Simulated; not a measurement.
**Single-point calculation of CH4FNO**

- system: CH4FNO
- method: RKS PBE0-D4/def2-TZVPPD

The geometry: rigid move from PBE0-D4/def2-TZVP.

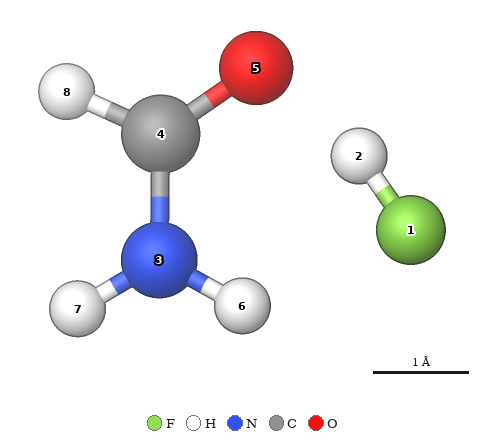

**Figure 1.** The structure as given in the input (ball-and-stick view, seen on its broad side; atoms are numbered from 1 in the order of the input).

### The input
```yaml
crystal:
  periodic: [false, false, false]
  atoms:
    - {symbol: F, position_ang: [-0.146144, -0.700121, -2.097605]}
    - {symbol: H, position_ang: [0.300112, 0.025835, -1.646689]}
    - {symbol: N, position_ang: [-0.430464, -0.464550, 0.559542]}
    - {symbol: C, position_ang: [0.361939, 0.595903, 0.395374]}
    - {symbol: O, position_ang: [0.814514, 0.969077, -0.678184]}
    - {symbol: H, position_ang: [-0.687307, -1.013285, -0.251925]}
    - {symbol: H, position_ang: [-0.768613, -0.717672, 1.469575]}
    - {symbol: H, position_ang: [0.593938, 1.138013, 1.324187]}
basis:
  gaussian: {orbitals: "def2-TZVPPD.json"}
hamiltonian: {xc: pbe0, dispersion: d4}
output: {orbitals: {seedname: orbitals}}
```

Launched with:
```bash
dft run in.yaml --threads 4 --pin off --events-out ev --progress --plain --max-ram 9574MiB
```

### Log
```
Functional definition: PBE0
  name "PBE0"
  cite "Adamo & Barone, J. Chem. Phys. 110, 6158 (1999) doi:10.1063/1.478522"
  cite "Perdew, Burke & Ernzerhof, Phys. Rev. Lett. 77, 3865 (1996) doi:10.1103/PhysRevLett.77.3865"
  parent pbe
  parameter a = 0.25
  parameter kappa = 0.804
  parameter beta = 0.06672455060314922
  exchange = (1 - a)*pbe_x(kappa = kappa, mu = beta*pi^2/3) + a*exact_x
  correlation = pbe_c(beta = beta)
970 factors; their error is unknown
mean field evaluation 1: about -7346.2989 eV, gradient 6.2e1 eV
mean field evaluation 2: about -7341.5657 eV, gradient 8.1e1 eV
mean field evaluation 4: about -7352.3665 eV, gradient 4.9e0 eV
mean field evaluation 8: about -7352.4092 eV, gradient 5.9e-2 eV
mean field evaluation 16: about -7352.4292 eV, gradient 3.5e-5 eV
mean field -7352.42920237 eV, -270.1967895315 hartree, gradient 3.5e-5 eV, S^2 0.000000; 0 other end points of the search recorded, 0 dependent functions left out
reference -7352.42924062 eV, -270.1967909373 hartree; 17, 17 occupied and 205, 205 virtual orbitals, 970 factors
Total energy: -7352.50739974 eV, -270.1996632319 hartree
```

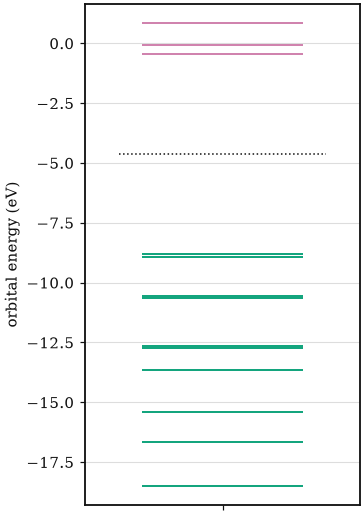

**Figure 2.** Orbital energies near the frontier; the dotted line parts filled from empty levels, and levels within 0.02 eV of each other stand side by side. Highest filled −8.81 eV, lowest empty −0.43 eV, 8.38 eV apart.

### Results in brief

- outcome: converged
- total energy: −7352.5074 eV
- mean-field energy: −7352.4292 eV
- dispersion energy: −0.0782 eV
- SCF solution under orbital rotations: stable
- HOMO: −8.81 eV
- LUMO: −0.43 eV
- hardware: 4 threads of Arm Neoverse V2, 23 GiB of memory available, shared host
- wall time: 1.6 s (CPU time 5.8 s)
- peak memory: 0.45 GiB
